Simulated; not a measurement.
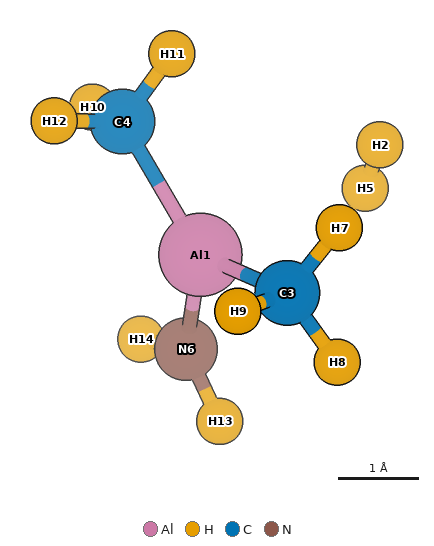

The input geometry (ball-and-stick view, seen at a tilt; atoms are numbered from 1 in the order of the input). Sticks mark near contacts.

**Run report: C$_{2}$H$_{10}$AlN, single-point calculation**

The run: single-point calculation of C$_{2}$H$_{10}$AlN. Method and program: RKS PBE0-D4/def2-TZVPP.

The geometry is the product side of a reaction. The reaction was set up to form Al1–N6 and H2–H5 and to break Al1–H2 and H5–N6 (atoms counted from 1 in the order of the input); sticks are drawn by distance alone. The geometry comes from this level: PBE0-D4/def2-TZVP.

Output
```
Functional definition: PBE0
  name "PBE0"
  cite "Adamo & Barone, J. Chem. Phys. 110, 6158 (1999) doi:10.1063/1.478522"
  cite "Perdew, Burke & Ernzerhof, Phys. Rev. Lett. 77, 3865 (1996) doi:10.1103/PhysRevLett.77.3865"
  parent pbe
  parameter a = 0.25
  parameter kappa = 0.804
  parameter beta = 0.06672455060314922
  exchange = (1 - a)*pbe_x(kappa = kappa, mu = beta*pi^2/3) + a*exact_x
  correlation = pbe_c(beta = beta)
1405 factors; their error is unknown
mean field evaluation 1: about -10301.9927 eV, gradient 9.1e1 eV
mean field evaluation 2: about -10289.0975 eV, gradient 1.1e2 eV
mean field evaluation 4: about -10318.8938 eV, gradient 6.7e0 eV
mean field evaluation 8: about -10318.9972 eV, gradient 1.1e-1 eV
mean field evaluation 16: about -10319.0027 eV, gradient 2.6e-5 eV
mean field -10319.00270696 eV, -379.2163550095 hartree, gradient 2.6e-5 eV, S^2 0.000000; 0 other end points of the search recorded, 0 dependent functions left out
reference -10319.00274452 eV, -379.2163563899 hartree; 21, 21 occupied and 254, 254 virtual orbitals, 1405 factors
Total energy: -10319.19578221 eV, -379.2234503942 hartree
```

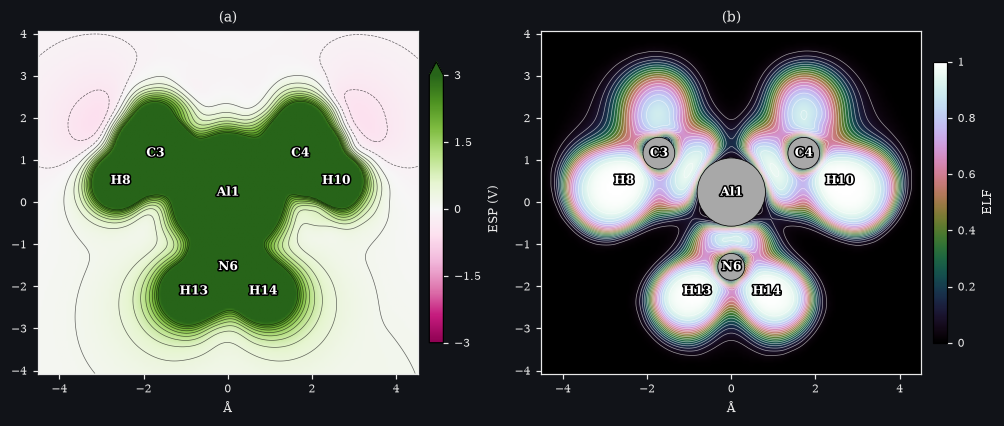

(a) molecular electrostatic potential; (b) electron localisation function on the plane of atoms H13, N6 and H14. Grey discs, where drawn, cover atomic cores. Atoms in the plane: Al, C, N and H. Al–N (1.78 Å): the ELF peaks at about 0.90 in the valence shell of N, 0.7 Å from its nucleus, and is about 0.65 at the midpoint. C–Al (1.95 Å): the ELF peaks at about 0.95 between the atoms (a shared but strongly polarised pair).

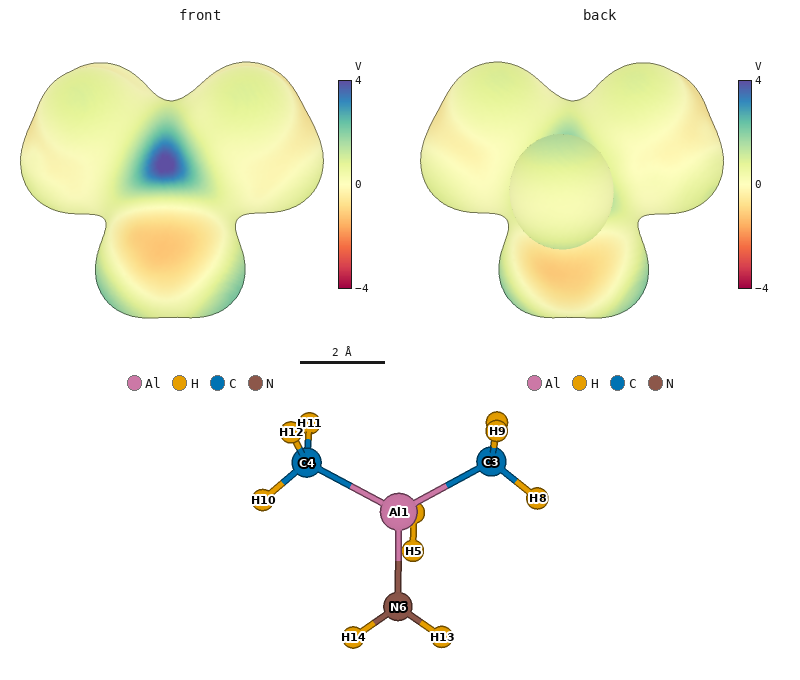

The electrostatic potential painted on the density surface at 0.004 e/bohr³, seen face on and from behind; red is negative and blue positive. The bare structure is drawn below in the same view. A positive charge is drawn to the negative regions and a negative charge to the positive ones.

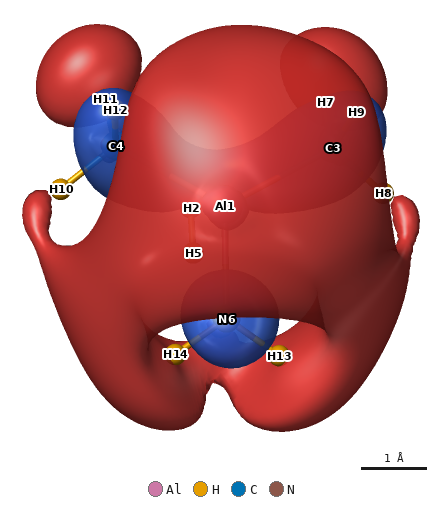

One frontier orbital at ±0.06 Å⁻³ᐟ² (red and blue are the two phases), seen at a tilt. The LUMO, at 0.46 eV. By Hirshfeld shares it lies mainly on Al1 (45 %).

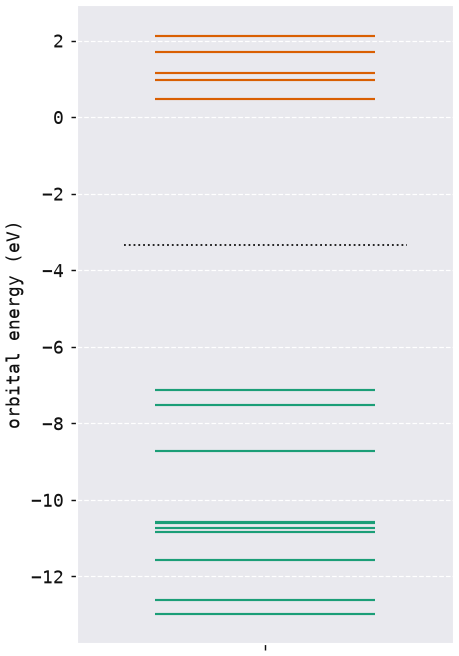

Orbital energies near the frontier; the dotted line parts filled from empty levels, and levels within 0.02 eV of each other stand side by side. Highest filled −7.13 eV, lowest empty 0.46 eV, 7.59 eV apart.

This output came from the following input.

Input file
```yaml
crystal:
  periodic: [false, false, false]
  atoms:
    - {symbol: Al, position_ang: [-0.237523, -0.306063, -0.026021]}
    - {symbol: H, position_ang: [0.956973, 2.188260, 0.640567]}
    - {symbol: C, position_ang: [-0.297877, 0.315588, -1.877421]}
    - {symbol: C, position_ang: [1.325234, -1.167190, 0.770243]}
    - {symbol: H, position_ang: [0.304669, 2.124827, 1.003775]}
    - {symbol: N, position_ang: [-1.709307, -0.159600, 0.958289]}
    - {symbol: H, position_ang: [0.597120, 0.888739, -2.138966]}
    - {symbol: H, position_ang: [-1.167071, 0.947455, -2.079457]}
    - {symbol: H, position_ang: [-0.341192, -0.528310, -2.574368]}
    - {symbol: H, position_ang: [1.248780, -1.251482, 1.857726]}
    - {symbol: H, position_ang: [2.245661, -0.620092, 0.543583]}
    - {symbol: H, position_ang: [1.460199, -2.179833, 0.375139]}
    - {symbol: H, position_ang: [-2.582093, 0.227871, 0.638473]}
    - {symbol: H, position_ang: [-1.803475, -0.480368, 1.908239]}
basis:
  gaussian: {orbitals: def2-TZVPP}
hamiltonian: {xc: pbe0, dispersion: d4}
output: {orbitals: {seedname: orbitals}}
```

Launch command:
```bash
dft run in.yaml --threads 4 --pin off --events-out ev --progress --plain --max-ram 9574MiB
```

Summary

| quantity | value |
| --- | --- |
| outcome | converged |
| total energy | −10319.1958 eV |
| mean-field energy | −10319.0027 eV |
| dispersion energy | −0.1930 eV |
| SCF solution under orbital rotations | stable |
| HOMO | −7.13 eV |
| LUMO | 0.46 eV |
| hardware | 4 threads of Arm Neoverse V1, 23 GiB of memory available, shared host |
| wall time | 2.9 s (CPU time 11 s) |
| peak memory | 0.62 GiB |
